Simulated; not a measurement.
## A series of single points on Hf

System: Hf (I4/mmm, 1 atom in the cell).
Method: DFT PBEsol, scalar-relativistic, plane waves, PAW, no spin polarisation.

The 7 runs differ only in the geometry, by a strain of the cell at fixed fractional positions. Against run 4, the strain is εxx = η. The structure derives from an entry of the Crystallography Open Database.

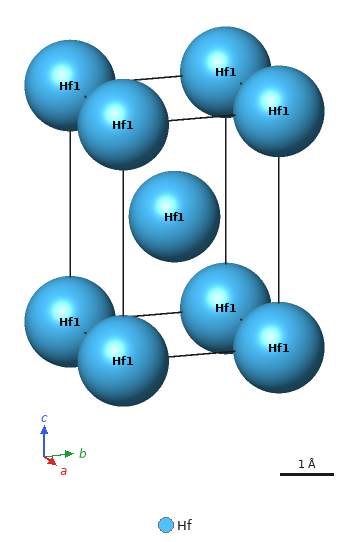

Figure 1. The structure of run 4 (spheres-only view of the cell 2 times as large as that of the calculation, set on its symmetry axes, seen slightly off an axis; atoms are numbered from 1 in the order of the input). An atom can appear more than once, as a periodic image.

### Input of run 4
```yaml
crystal:
  lattice:
    - [0.0, 2.22, 2.22]
    - [2.331, 0.0, 2.22]
    - [2.331, 2.22, 0.0]
  atoms:
    - { symbol: Hf, position: [0.0, 0.0, 0.0] }
basis:
  ecutwfc: 420
kpoints:
  mp_grid: { grid: [18, 18, 18] }
hamiltonian:
  xc: pbesol
scf:
  occupations: { method: gaussian, width: 0.15 }
output:
  forces: true
  stress: true
  eigenvalues: true
```

Command:
```bash
dft run input.yaml --threads 1 --pin off --max-ram 2560MiB --backend cpu --events-out ev --progress --plain --runs-dir out
```

Run 6 differs from it as follows:
```diff
-    - [2.331, 0.0, 2.22]
-    - [2.331, 2.22, 0.0]
+    - [2.41425, 0.0, 2.22]
+    - [2.41425, 2.22, 0.0]
```

### Results, with one run withheld

| run | strain parameter η (%) | free energy per atom, from the lowest run given (meV) | pressure (GPa) |
| --- | --- | --- | --- |
| 1 | −14.2857 | 81.78 | 11.17 |
| 2 | −7.1429 | 0.00 | 1.19 |
| 3 | −2.3810 | 10.06 | −3.95 |
| 4 | 0.0000 | 32.00 | −6.13 |
| 5 | 2.3810 | 63.67 | −8.08 |
| 6 | 3.5714 | ? | ? |
| 7 | 4.7619 | 104.01 | −9.85 |

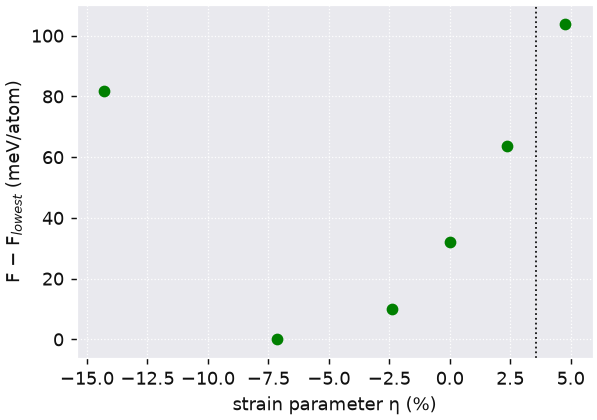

Figure 2. Free energy per atom of the runs given; the dotted line marks run 6.

Fit the runs given and predict run 6.

A cubic polynomial in the coordinate, fitted to the 6 runs given, misses them by at most 0.14 meV per atom. With x = η + 2.7778, it reads F = 7.5949 + 6.184 x + 0.9642 x² − 0.011593 x³ (meV per atom). At run 6 it gives 82.76 meV per atom, and the run itself gives 82.80. The fit has its minimum at η = −5.8179 %.

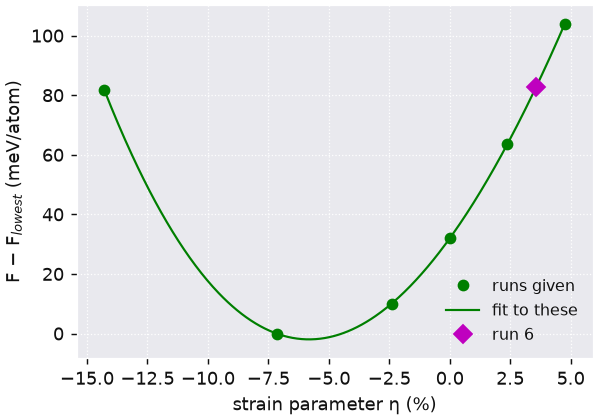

Figure 3. The fit and the withheld run.

### Output, shortened to warnings, some set-up lines, iterations and results (run 6)
```
Basis set: ecut = 420 eV, 461 PW (Γ), exchange–correlation on 48×48×48 points (8 copies of the dense FFT grid, shifted against one another)
Symmetry: 16 space group operations
k-points: 480 of 5832
Initial density: superposition of atomic densities (neutral atoms: chi_scale 0, normalization atom), corrected by the library's trained network
[...]
SCF iter   1: F=—  HF=-15597.879315 eV  |F-HF|=—  |Δ(HF+E_count)|=         —  Δρ=2.03e-3  dr2=4.90e-4  ethr=1.77e-3  ⟨swp⟩=4.5  Hψ=33694  notcnv=0
SCF iter   2: F=—  HF=-15597.879321 eV  |F-HF|=—  |Δ(HF+E_count)|=   6.43e-6  Δρ=1.22e-3  dr2=1.55e-4  ethr=1.89e-6  ⟨swp⟩=2.1  Hψ=17747  notcnv=0
SCF iter   3: F=—  HF=-15597.879387 eV  |F-HF|=—  |Δ(HF+E_count)|=   6.60e-5  Δρ=4.03e-4  dr2=3.01e-5  ethr=5.95e-7  ⟨swp⟩=2.5  Hψ=14544  notcnv=0
SCF iter   4: F=—  HF=-15597.879381 eV  |F-HF|=—  |Δ(HF+E_count)|=   6.48e-6  Δρ=8.05e-5  dr2=9.34e-7  ethr=1.16e-7  ⟨swp⟩=2.0  Hψ=14031  notcnv=0
SCF iter   5: F=—  HF=-15597.879381 eV  |F-HF|=—  |Δ(HF+E_count)|=   5.29e-7  Δρ=1.90e-5  dr2=5.93e-8  ethr=3.59e-9  ⟨swp⟩=2.0  Hψ=14135  notcnv=0
SCF iter   6: F=—  HF=-15597.879381 eV  |F-HF|=—  |Δ(HF+E_count)|=   2.46e-8  Δρ=1.34e-5  dr2=2.76e-8  ethr=2.28e-10  ⟨swp⟩=5.6  Hψ=36504  notcnv=0
SCF iter   7: F=-15597.879381 eV  HF=-15597.879381 eV  |F-HF|=5.53e-9  |Δ(HF+E_count)|=   3.02e-8  Δρ=2.25e-6  dr2=9.31e-10  ethr=1.06e-10  ⟨swp⟩=5.0  Hψ=29572  notcnv=0
SCF 1 converged in 7 iterations: F = -15597.879381 eV  dr2 = 9.31e-10
SCF converged after 7 iterations
Free energy (F): -15597.879381 eV
Harris-Foulkes:  -15597.879381 eV  (|F-HF|=5.53e-9)
Internal energy: -15597.858980 eV  (E = F + TS)
E sigma→0 (E₀):  -15597.869181 eV
Entropy (-TS):   -0.020401 eV (-20.401 meV/atom)
Fermi energy:    18.236585 eV
--- Per-component energies (eV) ---
  E_band       = -4.502663
  E_kinetic    = 422.043157
  E_local      = -5241.235421  (includes V_loc(G=0)·N_el)
  E_nonlocal   = -1239.057415
  E_hartree    = 2448.943858
  E_xc         = -296.667177
  E_vxc        = -264.541876  (∫ρ·V_xc dr)
  E_paw        = -6806.668246  (= ΣΔE_a)
  E_vpaw       = 1420.400829  (= ΣTr[D̂ρ^β])
  E_aug_tail   = -0.000001  (compensation charges beyond the density's cutoff)
  E_ewald      = -4886.468827
  E_core_change = 1.251092  (= ΣΔE_core)
  E_smearing   = -0.020401  (= −TS)
  E_closure    = 0.000000  (closes the sum)
  Σ components = -15597.879381   (vs F -15597.879381, Δ=0.00e0)
--- Forces (eV/Å), atoms counted from 1 ---
  atom   1  Hf     0.00000000    -0.00000000     0.00000000
  max |Σ_I F_I| component: 4.44e-31 eV/Å
--- Stress (GPa, compression-positive) ---
      -11.823452      -0.000000       0.000000
       -0.000000      -7.568674       0.000000
        0.000000      -0.000000      -7.568674
  P = ⅓ Tr σ = -8.9869 GPa (-89.869 kbar)
```

Notes: Spin–orbit coupling is left out, which matters for Hf.

Time and hardware: 7 timed runs behind this (PBEsol single point) took 9 to 12 s of wall time each (median 11 s), on one thread of Arm Neoverse V1. The hosts were shared, and the program was a development build.
